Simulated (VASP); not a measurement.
# Zone-centre vibrations of hexagonal BN

BN (space group P6₃/mmc, No. 194), with a = 2.513 Å and c = 7.680 Å. The modes were computed with PBE in VASP (14 × 14 × 6 k-points), at the computed lattice constants. Each line is drawn with a width of 12 cm⁻¹, chosen for the plot; the lines are those of transverse modes, and the longitudinal ones of polar modes lie higher.

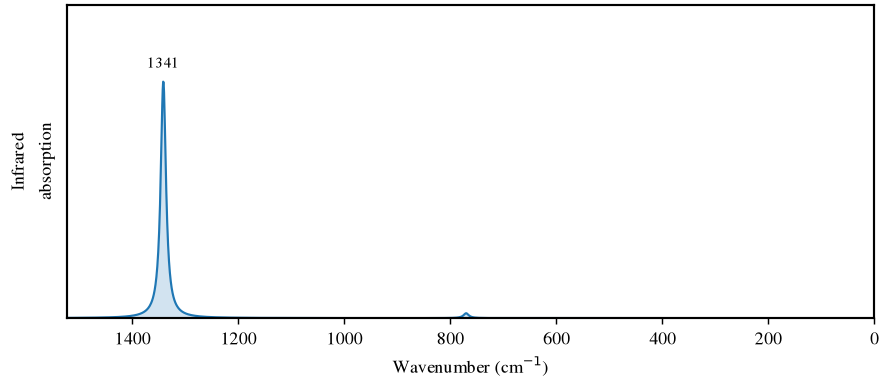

Of the 12 modes at the zone centre three are acoustic. The other 9 lie at six frequencies. In the infrared spectrum the mode at 1341.5 cm⁻¹ stands out.

| frequency (cm⁻¹) | modes | infrared (strongest = 100) |
| --- | --- | --- |
| 19.7 | 2 | 0 |
| 51.3 | 1 | 0 |
| 769.9 | 1 | 2.1 |
| 801.4 | 1 | 0 |
| 1341.5 | 2 | 100 |
| 1342.0 | 2 | 0 |

Measured cost: 2.3 min on 8 MPI ranks of AMD EPYC 9R45 (Zen 5), shared host (VASP, DFPT phonons and dielectric response, PBE, BN, 4 atoms, k-mesh 14×14×6, cutoff 520 eV).
